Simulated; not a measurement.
# HBr2 (doublet): correlated methods under varied settings at distance Br1–H2 along a hydrogen transfer = 1.889 Å

What do other methods and options give for HBr2 (doublet) at this geometry, and how long do they take?

Program: an electronic-structure code, Gaussian basis. Level of theory: the settings change from run to run. These are calculated values, not measurements.

18 further runs of the same task are left out: 18 that didn't finish.

### Step 1. The system

The geometry derives from fragments relaxed apart (PBE0/def2-TZVP) and kept rigid, so it is no stationary point. A hydrogen atom is moved between rigid fragments. No spin-orbit coupling is included. The filled d shell of Br may be among the frozen orbitals whatever the setting's name suggests; the logs give the count.

3 atoms, charge 0, spin multiplicity 2.

Atoms are counted from 1 here; the program's logs count them from 0.

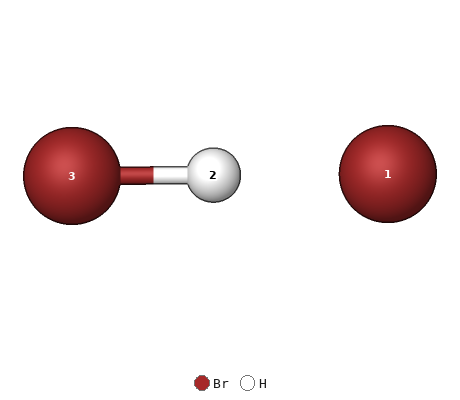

The structure; bromine red, hydrogen white; atoms are numbered from 1 in the order of the file.

### Step 2. CCSD on UHF/cc-pVDZ

The input, in.yaml:

```yaml
crystal:
  periodic: [false, false, false]
  atoms:
    - {symbol: Br, position_ang: [0.000000, 0.000000, -1.769333]}
    - {symbol: H, position_ang: [0.000000, 0.000000, 0.119667]}
    - {symbol: Br, position_ang: [0.000000, 0.000000, 1.649667]}
basis:
  gaussian: {orbitals: cc-pVDZ}
magnetization: {spin_polarized: true, initial_magnetization: 1}
correlation: {method: ccsd, electrons: outside_noble_gas}
```

Started as:

```sh
> dft run in.yaml --threads 1 --pin off --events-out ev --progress --plain --max-ram 2393MiB
```

Standard output, cut to the lines that bear on the results:

```text
Functional definition: HF
  name "HF"
  cite "Fock, Z. Phys. 61, 126 (1930) doi:10.1007/BF01340294"
  parent pbe
[...]
676 factors; integrals over basis functions are off by at most 1.3e-3 eV
[...]
mean field -140011.11657086 eV, -5145.3136310357 hartree, gradient 1.8e-6 eV, S^2 0.780269; 11 other end points of the search recorded, 0 dependent functions left out
determinant -140011.11657086 eV, -5145.3136310357 hartree, with singles and doubles -140018.11459333 eV, -5145.5708036180 hartree
determinant -140011.05976907 eV, -5145.3115436085 hartree, with singles and doubles -140017.98226017 eV, -5145.5659404641 hartree
determinant -140009.51962668 eV, -5145.2549444195 hartree, with singles and doubles -140016.99395526 eV, -5145.5296209284 hartree
determinant -140009.09739328 eV, -5145.2394276284 hartree, with singles and doubles -140016.64737313 eV, -5145.5168842703 hartree
determinant -140011.11657086 eV, -5145.3136310357 hartree, with singles and doubles -140018.11474644 eV, -5145.5708092446 hartree
determinant -140011.05976907 eV, -5145.3115436085 hartree, with singles and doubles -140017.98296505 eV, -5145.5659663681 hartree
28 core orbitals not correlated: weight in the atoms' cores, before any rotation towards them, 1.000 or more for the frozen orbitals, at most 0.000 for the correlated occupied ones
reference -140011.11657086 eV, -5145.3136310357 hartree; 8, 7 occupied and 23, 24 virtual orbitals, 676 factors
second order -6.19851672 eV of doubles, -0.00000000 eV of singles
cycle   1  -6.99818011 eV  change   -4.5e-6 eV  update   3.6e-6
Total energy: -140018.11475097 eV, -5145.5708094111 hartree
```

It took 11 s on 1 thread of Arm Neoverse V1, shared host.

From the report: ⟨S²⟩ of the determinant 0.780 (pure doublet: 0.75); correlation -6.9982 eV; T1 0.011; largest double amplitude 0.07.

### Step 3. CASCI(13,7)/STO-3G

The input, in.yaml:

```yaml
crystal:
  periodic: [false, false, false]
  atoms:
    - {symbol: Br, position_ang: [0.000000, 0.000000, -1.769333]}
    - {symbol: H, position_ang: [0.000000, 0.000000, 0.119667]}
    - {symbol: Br, position_ang: [0.000000, 0.000000, 1.649667]}
basis:
  gaussian: {orbitals: STO-3G}
magnetization: {spin_polarized: false, initial_magnetization: 1}
correlation: {active_space: {window: {electrons: 13, orbitals: 7}, fixed_orbitals: true}}
```

The command is unchanged.

Standard output:

```text
Functional definition: HF
  name "HF"
  cite "Fock, Z. Phys. 61, 126 (1930) doi:10.1007/BF01340294"
  parent pbe
  exchange = exact_x
  correlation = 0
360 factors; integrals over basis functions are off by at most 1.7e-5 eV
mean field evaluation 1: about -138500.8795 eV, gradient 1.1e1 eV
mean field evaluation 2: about -138500.8883 eV, gradient 1.1e1 eV
mean field evaluation 4: about -138501.7798 eV, gradient 5.7e-1 eV
mean field evaluation 8: about -138501.7877 eV, gradient 3.4e-6 eV
mean field evaluation 16: about -138501.7883 eV, gradient 1.7e-6 eV
mean field evaluation 32: about -138501.7856 eV, gradient 6.3e-3 eV
mean field -138501.78826359 eV, -5089.8468388030 hartree, gradient 9.0e-6 eV, S^2 0.750000; 7 other end points of the search recorded, 0 dependent functions left out
reference -138501.78826359 eV, -5089.8468388030 hartree; 36, 35 occupied and 1, 2 virtual orbitals, 360 factors
state -138501.78826359 eV, -5089.8468388030 hartree
Total energy: -138501.78826359 eV, -5089.8468388030 hartree
```

Run time: 1.1 s. Hardware: 1 thread of Arm Neoverse V1, shared host.

From the report: 2 determinants; active occupations 2.00, 2.00, 2.00, 2.00, 2.00, 2.00, 1.00. With so small a space the active step adds no correlation: the energy is the mean field's.

### Step 4. CCSD(T) on UHF/cc-pVDZ

The input, in.yaml:

```yaml
crystal:
  periodic: [false, false, false]
  atoms:
    - {symbol: Br, position_ang: [0.000000, 0.000000, -1.769333]}
    - {symbol: H, position_ang: [0.000000, 0.000000, 0.119667]}
    - {symbol: Br, position_ang: [0.000000, 0.000000, 1.649667]}
basis:
  gaussian: {orbitals: cc-pVDZ}
magnetization: {spin_polarized: true, initial_magnetization: 1}
correlation: {method: ccsd_t, electrons: valence}
scf: {lower_state_search: light}
```

The command is unchanged.

Standard output, cut to the lines that bear on the results:

```text
Functional definition: HF
  name "HF"
  cite "Fock, Z. Phys. 61, 126 (1930) doi:10.1007/BF01340294"
  parent pbe
[...]
676 factors; integrals over basis functions are off by at most 1.3e-3 eV
[...]
mean field -140011.11657086 eV, -5145.3136310357 hartree, gradient 1.8e-6 eV, S^2 0.780269; 11 other end points of the search recorded, 0 dependent functions left out
determinant -140011.11657086 eV, -5145.3136310357 hartree, with singles and doubles -140018.74585709 eV, -5145.5940021335 hartree
determinant -140011.05976907 eV, -5145.3115436085 hartree, with singles and doubles -140018.61579523 eV, -5145.5892224482 hartree
determinant -140009.51962668 eV, -5145.2549444195 hartree, with singles and doubles -140017.62833544 eV, -5145.5529339703 hartree
determinant -140009.09739328 eV, -5145.2394276284 hartree, with singles and doubles -140017.28233602 eV, -5145.5402187261 hartree
determinant -140011.11657086 eV, -5145.3136310357 hartree, with singles and doubles -140018.74590253 eV, -5145.5940038031 hartree
determinant -140011.05976907 eV, -5145.3115436085 hartree, with singles and doubles -140018.61645655 eV, -5145.5892467512 hartree
18 core orbitals not correlated: weight in the atoms' cores, before any rotation towards them, 1.000 or more for the frozen orbitals, at most 0.000 for the correlated occupied ones
reference -140011.11657086 eV, -5145.3136310357 hartree; 18, 17 occupied and 23, 24 virtual orbitals, 676 factors
second order -6.91084683 eV of doubles, -0.00000000 eV of singles
cycle   1  -7.62933486 eV  change   -3.2e-6 eV  update   3.6e-6
perturbative correction -0.13143372 eV, -0.0048301000 hartree
Total energy: -140018.87733943 eV, -5145.5988340204 hartree
```

It took 28 s on 1 thread of Arm Neoverse V1, shared host.

From the report: ⟨S²⟩ of the determinant 0.780 (pure doublet: 0.75); correlation -7.7608 eV; T1 0.007; largest double amplitude 0.07.

### Step 5. All runs side by side

Where basis and cores are those of an earlier UCCSDT(Q)/cc-pVDZ run (-140018.2531 eV), and the state is the same kind, the miss against it is given.

```csv
level,correlated,functions,energy (eV),from UCCSDT(Q) (meV),time
CCSD on UHF/cc-pVDZ,outside noble gas,59,-140018.1148,138.4,11 s
"CASCI(13,7)/STO-3G",,37,-138501.7883,,1.1 s
CCSD(T) on UHF/cc-pVDZ,valence,59,-140018.8773,,28 s
```

### Step 6. Outcome

```
quantity                         value
    runs                             3
quickest     CASCI(13,7)/STO-3G, 1.1 s
 slowest  CCSD(T) on UHF/cc-pVDZ, 28 s
```

What this shows: Total energies in different bases, with other cores or another treatment of relativity can't be set against each other. CCSD(T) on UHF/cc-pVDZ took 26 times as long as CASCI(13,7)/STO-3G; the jobs differ in more than the method.
